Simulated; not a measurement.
# SnAs: what the fields show

The calculation's input:

```
crystal:
  lattice:
    - [-0.028405, 2.8405, 2.8405]
    - [2.8405, -0.028405, 2.8405]
    - [2.812095, 2.812095, 0.0]
  atoms:
    - { symbol: Sn, position: [0.0, 0.0, 0.0] }
    - { symbol: As, position: [0.5, 0.5, 0.5] }
hamiltonian:
  xc: pbesol
  pseudopotentials: { kind: paw }
kpoints:
  mp_grid: { grid: [7, 7, 7] }
scf:
  occupations: { method: fermi_dirac, width: 0.05 }
output:
  forces: true
  stress: true
  eigenvalues: true
  write_density: true
  write_potential: true
  elf: true
  volumetric_format: npy
```

Launched as:

```sh
dft run input.yaml --threads 2 --pin off --max-ram 5632MiB --backend cpu --events-out ev --progress --plain --runs-dir out
```

Below, planes, directions and counts refer to the conventional cell (a = 3.98 Å, b = 4.06 Å, c = 5.68 Å, α = 90.00°, β = 90.00°, γ = 90.00°).

Space group Immm.

These are results of Kohn-Sham DFT of a periodic cell, PBEsol, built-in PAW, not measurements.

Core electrons are frozen (PAW), and the valence fields are smoothed inside the atomic spheres.

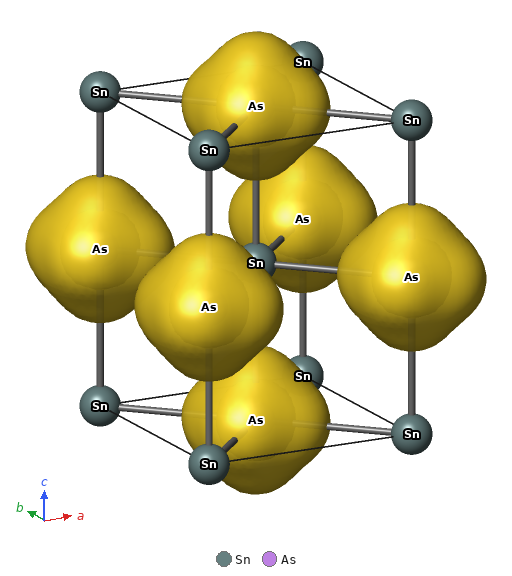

Figure 1. Isosurface of the electron localisation function at 0.6 (yellow), seen at an oblique angle. Core shells and regions of very low density are left out. Sticks mark near contacts.

### Identify the bonds, lone pairs and shells in this picture.

The surface consists of two regions wrapped around As (the valence shell of each), counted in one cell of 4 atoms. Regions shared between cells count once. Profiles from the grid: Sn–As (2.84 Å): the ELF is about 0.55 at the midpoint.

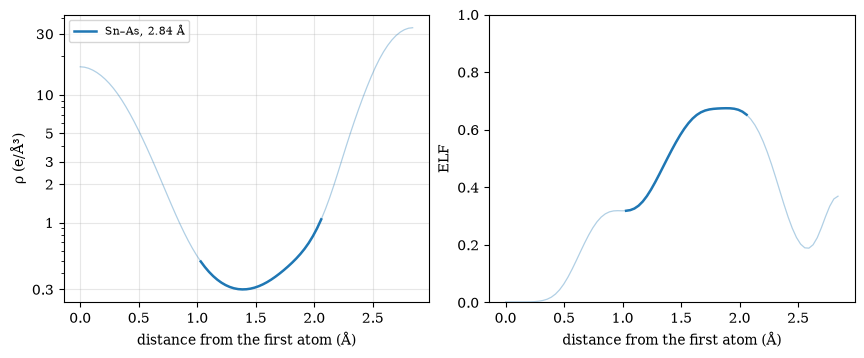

Figure 2. Valence pseudo-density and electron localisation function along straight lines between neighbouring atoms. Thin, pale parts lie inside the atomic spheres.

### What can be read from the curves?

Sn–As (2.84 Å): ρ is about 0.3 e/Å³ halfway; the ELF is about 0.55 at the midpoint.

### Does the calculation make it a metal, or give it a gap?

It is gapless in this calculation (a metal or semimetal).

The PBEsol single point behind this (2 atoms in its input) took 2.4 s on 2 threads of Arm Neoverse V1, with a peak memory of 0.36 GiB. The host was shared with other jobs. The program was a development build.
